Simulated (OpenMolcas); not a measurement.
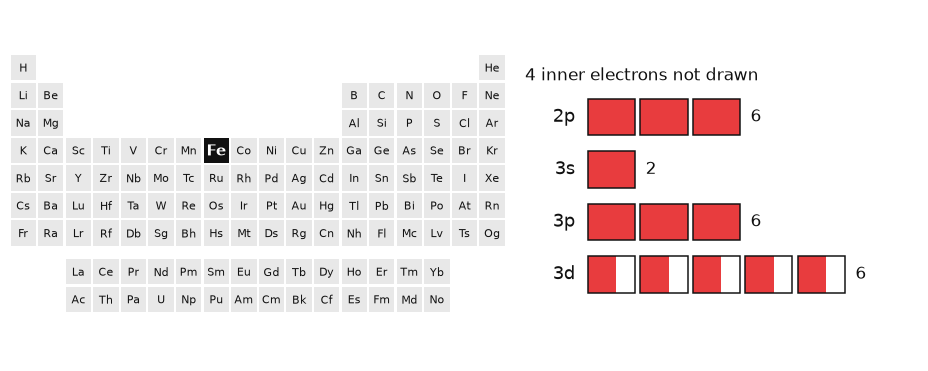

Left, the place of iron in the periodic table; right, the outer shells of the leading configuration of the lowest level: a box for each of the 2l + 1 orbitals, shaded by the share of the shell that is filled, with the electron count at the right.

# Multiconfigurational calculation: Fe²⁺ (part 1 of 2)

- system: Fe²⁺, among 6 point charges of −2 e at 1.96 Å, octahedron (Oh), whose field is part of the energies.
- method: state-averaged CASSCF, active space 6 electrons in the shell 3d, basis ANO-RCC-VDZP, DKH2 scalar Hamiltonian, spin-orbit coupling by RASSI with atomic mean-field integrals (OpenMolcas)

Input:
```
&GATEWAY
Coord
1

Fe 0.0 0.0 0.0
Basis=ANO-RCC-VDZP
Group=XYZ
NoMove
AngMom=0.0 0.0 0.0
AMFI
XField
3 Angstrom 0
1.960000 0.000000 0.000000 -2.000000
0.000000 1.960000 0.000000 -2.000000
0.000000 0.000000 1.960000 -2.000000
&SEWARD
&RASSCF
FileOrb=start.orb
Symmetry=1
Spin=5
nActEl=6 0 0
Inactive=3 6
Ras2=5 0
CIRoot=5 5 1
SDav=5
CIMx=300
Iter=120 100
PrWF=0.3
OrbListing=Nothing
MaxOrb=0
>>> COPY $Project.JobIph JOB001
&RASSCF
FileOrb=start.orb
Symmetry=1
Spin=3
nActEl=6 0 0
Inactive=3 6
Ras2=5 0
CIRoot=45 45 1
SDav=45
CIMx=300
Iter=120 100
PrWF=0.3
OrbListing=Nothing
MaxOrb=0
>>> COPY $Project.JobIph JOB002
&RASSCF
FileOrb=start.orb
Symmetry=1
Spin=1
nActEl=6 0 0
Inactive=3 6
Ras2=5 0
CIRoot=50 50 1
SDav=50
CIMx=300
Iter=120 100
PrWF=0.3
OrbListing=Nothing
MaxOrb=0
>>> COPY $Project.JobIph JOB003
&RASSI
NrOfJobIphs=3 5 45 50
1 2 3 4 5
1 2 3 4 5 6 7 8 9 10 11 12 13 14 15 16 17 18 19 20 21 22 23 24 25 26 27
28 29 30 31 32 33 34 35 36 37 38 39 40 41 42 43 44 45
1 2 3 4 5 6 7 8 9 10 11 12 13 14 15 16 17 18 19 20 21 22 23 24 25 26 27
28 29 30 31 32 33 34 35 36 37 38 39 40 41 42 43 44 45 46 47 48 49 50
IphNames
JOB001
JOB002
JOB003
EJob
SpinOrbit
DIPRint=1.0
SOCoupling=1000.0
Subsets=2
Property=9
'ANGMOM' 1 'ANGMOM' 2 'ANGMOM' 3 'MLTPL  1' 1 'MLTPL  1' 2 'MLTPL  1' 3
'AMFI' 1 'AMFI' 2 'AMFI' 3
SOProperty=3
'ANGMOM' 1 'ANGMOM' 2 'ANGMOM' 3
```

The file start.orb holds starting orbitals from an earlier step. A driver script formed the levels outside the program, from RASSI's spin-orbit matrix and the active-space energies, averaged over the components of each term or state.

Run as:
```bash
OMP_NUM_THREADS=1 MOLCAS_MEM=1689 MOLCAS_PROJECT=a pymolcas a.inp > a.log  # once for each step of the input, in one work folder
```

Output (extracts):
```
--- SEWARD ---
Basis set label: FE.ANO-RCC...5S4P2D1F.

      Electronic valence basis set:
      ------------------
      Associated Effective Charge  26.000000 au
      Associated Actual Charge     26.000000 au
      Nuclear Model: Point charge

      Shell  nPrim  nBasis  Cartesian Spherical Contaminant
         s      21       5        X
         p      15       4        X
         d      10       2                 X
         f       6       1                 X
                  Relativistic Douglas-Kroll-Hess integrals:
                    - DKH order of Hamiltonian: 2
                    - DKH order of Properties : 0
                  Atomic mean-field integrals
--- RASSCF ---
Wave function specifications:
      -----------------------------

      Number of closed shell electrons          18
      Number of electrons in active shells       6
      Max number of holes in RAS1 space          0
      Max nr of electrons in RAS3 space          0
      Number of inactive orbitals                9
      Number of active orbitals                  5
      Number of secondary orbitals              20
      Spin quantum number                      2.0
      State symmetry                             1
Orbital specifications:
      -----------------------

      Symmetry species                           1   2
                                                ag  au
      Frozen orbitals                            0   0
      Inactive orbitals                          3   6
      Active orbitals                            5   0
      RAS1 orbitals                              0   0
      RAS2 orbitals                              5   0
      RAS3 orbitals                              0   0
      Secondary orbitals                         7  13
      Deleted orbitals                           0   0
      Number of basis functions                 15  19
      Number of CSFs                             5
      Number of root(s) required                 5
      Iter CI   SX   CI       RASSCF       Energy    max ROT     max BLB   max BLB  Level Ln srch  Step   QN
          iter iter root      energy       change     param      element    value   shift minimum  type update
 Nr of preliminary CI iterations:   1
      Total energies have been shifted. Add                -1000.00 au
        1   1    5    0  -276.96800958    0.00E+00  -7.46E-02    6  13 1  1.87E-01*  0.65   0.00    SX    NO
        2   1    5    0  -277.00312352   -3.51E-02*  1.95E-02    6  12 2  1.08E-01*  0.79   0.00    SX    NO
        3   1    5    0  -277.00835275   -5.23E-03*  1.12E-02    6  13 1  2.80E-02*  0.74   0.00    SX    NO
        4   1    5    0  -277.00907879   -7.26E-04*  3.27E-03    6  12 2  1.18E-02*  0.76   0.00    SX    NO
        5   1    5    0  -277.00920421   -1.25E-04*  2.10E-03    8  15 1  4.89E-03*  0.75   1.00    QN   YES
        6   1    4    0  -277.00923228   -2.81E-05* -1.01E-03    8  15 1  1.52E-03*  0.75   1.48    LS   YES
        7   1    4    0  -277.00923562   -3.34E-06* -1.05E-04    5  11 2 -5.16E-04*  0.75   1.00    QN   YES
        8   1    4    0  -277.00923585   -2.32E-07*  5.97E-05    5  11 2 -1.77E-04*  0.75   1.57    LS   YES
        9   1    3    0  -277.00923589   -3.51E-08* -3.75E-06    6   9 2  2.54E-05   0.75   1.00    QN   YES
       10   1    3    0  -277.00923589   -4.97E-10  -1.57E-06    4   7 2  7.82E-06   0.75   1.36    QN   YES
      Convergence after 10 iterations
       11   1    3    0  -277.00923589   -4.21E-11  -1.57E-06    2  11 2 -1.96E-07   0.75   1.36    QN   YES
      Natural orbitals and occupation numbers for root  1
      sym 1:   1.000000   1.000000   1.000000   2.000000   1.000000
      Natural orbitals and occupation numbers for root  2
      sym 1:   1.000000   2.000000   1.000000   1.000000   1.000000
      Natural orbitals and occupation numbers for root  3
      sym 1:   2.000000   1.000000   1.000000   1.000000   1.000000
::    RASSCF root number  1 Total energy:  -1277.02251496
::    RASSCF root number  2 Total energy:  -1277.02251496
::    RASSCF root number  3 Total energy:  -1277.02251496
::    RASSCF root number  4 Total energy:  -1276.98931729
::    RASSCF root number  5 Total energy:  -1276.98931729
--- RASSCF ---
Wave function specifications:
      -----------------------------

      Number of closed shell electrons          18
      Number of electrons in active shells       6
      Max number of holes in RAS1 space          0
      Max nr of electrons in RAS3 space          0
      Number of inactive orbitals                9
      Number of active orbitals                  5
      Number of secondary orbitals              20
      Spin quantum number                      1.0
      State symmetry                             1
Orbital specifications:
      -----------------------

      Symmetry species                           1   2
                                                ag  au
      Frozen orbitals                            0   0
      Inactive orbitals                          3   6
      Active orbitals                            5   0
      RAS1 orbitals                              0   0
      RAS2 orbitals                              5   0
      RAS3 orbitals                              0   0
      Secondary orbitals                         7  13
      Deleted orbitals                           0   0
      Number of basis functions                 15  19
      Number of CSFs                            45
      Number of root(s) required                45
      Iter CI   SX   CI       RASSCF       Energy    max ROT     max BLB   max BLB  Level Ln srch  Step   QN
          iter iter root      energy       change     param      element    value   shift minimum  type update
 Nr of preliminary CI iterations:   1
      Total energies have been shifted. Add                -1000.00 au
        1   1    4    0  -276.85508908    0.00E+00   8.31E-03    8  15 1 -2.07E-02*  0.75   0.00    SX    NO
        2   1    5    0  -276.85582913   -7.40E-04* -1.42E-03    6  10 2 -1.62E-02*  0.73   0.00    SX    NO
        3   1    4    0  -276.85591784   -8.87E-05* -1.01E-03    8  15 1 -2.53E-03*  0.73   0.00    SX    NO
        4   1    4    0  -276.85592889   -1.10E-05* -1.71E-04    6  10 2 -1.95E-03*  0.73   0.00    SX    NO
        5   1    4    0  -276.85593027   -1.38E-06*  1.05E-04    8  15 1 -3.13E-04*  0.73   0.89    QN   YES
        6   1    4    0  -276.85593046   -1.92E-07*  2.37E-05    8  15 1 -5.05E-05   0.73   1.22    QN   YES
        7   1    3    0  -276.85593047   -7.83E-09  -6.65E-07    6   7 2  3.66E-06   0.73   1.01    QN   YES
      Convergence after  7 iterations
        8   1    3    0  -276.85593047   -1.36E-11  -6.65E-07    8  15 1  9.41E-07   0.73   1.01    QN   YES
      Natural orbitals and occupation numbers for root  1
      sym 1:   1.073515   1.881576   0.123036   1.893265   1.028608
      Natural orbitals and occupation numbers for root  2
      sym 1:   1.897885   1.690526   0.804336   1.264511   0.342743
      Natural orbitals and occupation numbers for root  3
      sym 1:   1.898032   1.276067   0.791771   0.354963   1.679167
::    RASSCF root number  1 Total energy:  -1276.93635548
::    RASSCF root number  2 Total energy:  -1276.93635548
::    RASSCF root number  3 Total energy:  -1276.93635548
::    RASSCF root number  4 Total energy:  -1276.92513707
::    RASSCF root number  5 Total energy:  -1276.92513707
::    RASSCF root number  6 Total energy:  -1276.92513707
::    RASSCF root number  7 Total energy:  -1276.91617566
::    RASSCF root number  8 Total energy:  -1276.91617566
::    RASSCF root number  9 Total energy:  -1276.91617566
::    RASSCF root number 10 Total energy:  -1276.90578254
::    RASSCF root number 11 Total energy:  -1276.90578254
::    RASSCF root number 12 Total energy:  -1276.90169381
::    RASSCF root number 13 Total energy:  -1276.90169381
::    RASSCF root number 14 Total energy:  -1276.90169381
::    RASSCF root number 15 Total energy:  -1276.90053030
::    RASSCF root number 16 Total energy:  -1276.90053030
::    RASSCF root number 17 Total energy:  -1276.90053030
::    RASSCF root number 18 Total energy:  -1276.88648335
::    RASSCF root number 19 Total energy:  -1276.88560895
::    RASSCF root number 20 Total energy:  -1276.88560895
::    RASSCF root number 21 Total energy:  -1276.88560895
::    RASSCF root number 22 Total energy:  -1276.88316502
::    RASSCF root number 23 Total energy:  -1276.88316502
::    RASSCF root number 24 Total energy:  -1276.88316502
::    RASSCF root number 25 Total energy:  -1276.87713881
::    RASSCF root number 26 Total energy:  -1276.87713881
::    RASSCF root number 27 Total energy:  -1276.86709536
::    RASSCF root number 28 Total energy:  -1276.85657128
::    RASSCF root number 29 Total energy:  -1276.85657128
::    RASSCF root number 30 Total energy:  -1276.85657128
--- RASSCF ---
Wave function specifications:
      -----------------------------

      Number of closed shell electrons          18
      Number of electrons in active shells       6
      Max number of holes in RAS1 space          0
      Max nr of electrons in RAS3 space          0
      Number of inactive orbitals                9
      Number of active orbitals                  5
      Number of secondary orbitals              20
      Spin quantum number                      0.0
      State symmetry                             1
Orbital specifications:
      -----------------------

      Symmetry species                           1   2
                                                ag  au
      Frozen orbitals                            0   0
      Inactive orbitals                          3   6
      Active orbitals                            5   0
      RAS1 orbitals                              0   0
      RAS2 orbitals                              5   0
      RAS3 orbitals                              0   0
      Secondary orbitals                         7  13
      Deleted orbitals                           0   0
      Number of basis functions                 15  19
      Number of CSFs                            50
      Number of root(s) required                50
      Iter CI   SX   CI       RASSCF       Energy    max ROT     max BLB   max BLB  Level Ln srch  Step   QN
          iter iter root      energy       change     param      element    value   shift minimum  type update
 Nr of preliminary CI iterations:   1
      Total energies have been shifted. Add                -1000.00 au
        1   1    3    0  -276.77969628    0.00E+00   3.21E-03    6  13 1 -7.99E-03*  0.73   0.00    SX    NO
        2   1    5    0  -276.77987830   -1.82E-04*  6.99E-04    6  10 2 -7.93E-03*  0.72   0.00    SX    NO
        3   1    4    0  -276.77990059   -2.23E-05*  4.08E-04    6  13 1 -1.01E-03*  0.72   0.00    SX    NO
        4   1    4    0  -276.77990342   -2.83E-06* -8.61E-05    6  10 2 -9.82E-04*  0.72   0.00    SX    NO
        5   1    4    0  -276.77990379   -3.64E-07*  4.24E-05    6  13 1 -1.32E-04*  0.72   0.85    QN   YES
        6   1    4    0  -276.77990384   -5.20E-08* -1.10E-05    6  13 1 -2.29E-05   0.72   1.21    QN   YES
        7   1    3    0  -276.77990384   -2.37E-09  -4.30E-07    6   7 2  2.82E-06   0.72   1.02    QN   YES
      Convergence after  7 iterations
        8   1    3    0  -276.77990384   -1.14E-12  -4.30E-07    6   7 2  4.09E-07   0.72   1.02    QN   YES
      Natural orbitals and occupation numbers for root  1
      sym 1:   0.105725   1.929516   1.929516   1.929516   0.105725
      Natural orbitals and occupation numbers for root  2
      sym 1:   0.091904   1.952403   1.002176   1.952811   1.000707
      Natural orbitals and occupation numbers for root  3
      sym 1:   1.000591   1.952285   1.952806   1.002299   0.092019
::    RASSCF root number  1 Total energy:  -1276.90738156
::    RASSCF root number  2 Total energy:  -1276.89022881
::    RASSCF root number  3 Total energy:  -1276.89022881
::    RASSCF root number  4 Total energy:  -1276.89022881
::    RASSCF root number  5 Total energy:  -1276.87299377
::    RASSCF root number  6 Total energy:  -1276.87299377
::    RASSCF root number  7 Total energy:  -1276.87299376
::    RASSCF root number  8 Total energy:  -1276.86316766
::    RASSCF root number  9 Total energy:  -1276.86316766
::    RASSCF root number 10 Total energy:  -1276.85937032
::    RASSCF root number 11 Total energy:  -1276.85189701
::    RASSCF root number 12 Total energy:  -1276.85189701
::    RASSCF root number 13 Total energy:  -1276.85189701
::    RASSCF root number 14 Total energy:  -1276.85065779
::    RASSCF root number 15 Total energy:  -1276.85057135
::    RASSCF root number 16 Total energy:  -1276.85057135
::    RASSCF root number 17 Total energy:  -1276.85057135
::    RASSCF root number 18 Total energy:  -1276.83640215
::    RASSCF root number 19 Total energy:  -1276.83640215
::    RASSCF root number 20 Total energy:  -1276.83074076
::    RASSCF root number 21 Total energy:  -1276.83074076
::    RASSCF root number 22 Total energy:  -1276.83074076
::    RASSCF root number 23 Total energy:  -1276.82138771
::    RASSCF root number 24 Total energy:  -1276.82138771
::    RASSCF root number 25 Total energy:  -1276.82138771
::    RASSCF root number 26 Total energy:  -1276.81315186
::    RASSCF root number 27 Total energy:  -1276.79603062
::    RASSCF root number 28 Total energy:  -1276.79603062
::    RASSCF root number 29 Total energy:  -1276.78512472
::    RASSCF root number 30 Total energy:  -1276.77746943
```

(Continued in part 2.) Outcome of the run: converged.

The OpenMolcas run behind this took 44 s on one thread (processor not recorded).
